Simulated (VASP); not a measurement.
# Where the states of MgSc₂Se₄ lie

MgSc₂Se₄, cubic, space group Fd3̄m (No. 227), a = 11.096 Å. Computed with PBEsol in VASP (5 × 5 × 5 k-points). The cell was relaxed with PBEsol. Zero is the top of the valence band.

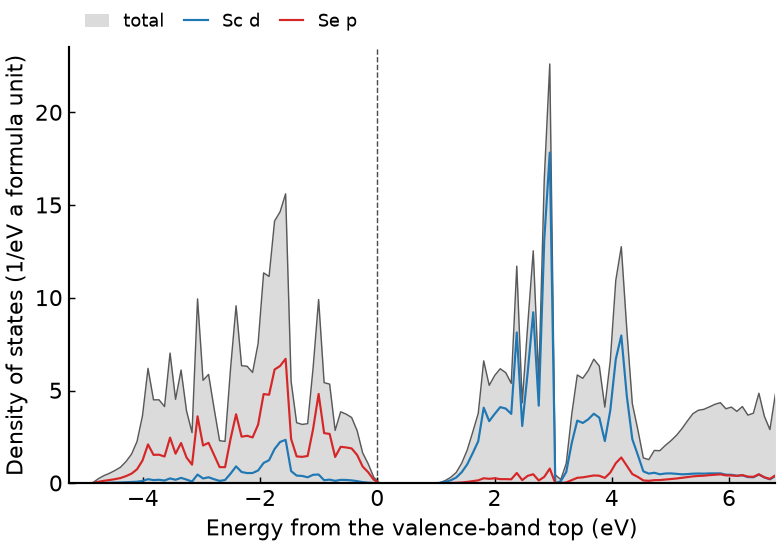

**How wide is the gap?** 0.99 eV.

**Which orbitals make up the uppermost eV of the valence band?** Mainly Se p (about 50 %).

**And the first eV of empty states?** Mostly Sc d (about 60 %).

PBEsol as a rule gives too small a gap, so the measured one is probably larger. The curves by orbital and the shares of the total count only what lies inside spheres round the atoms; the rest lies between them. Spin–orbit coupling isn't included.

The run (VASP, SCF and DOS, PBEsol, MgSc2Se4, 14 atoms, k-mesh 5×5×5, cutoff 400 eV) took 81 s on 8 MPI ranks of AMD EPYC 7R43 (Zen 3), shared host.
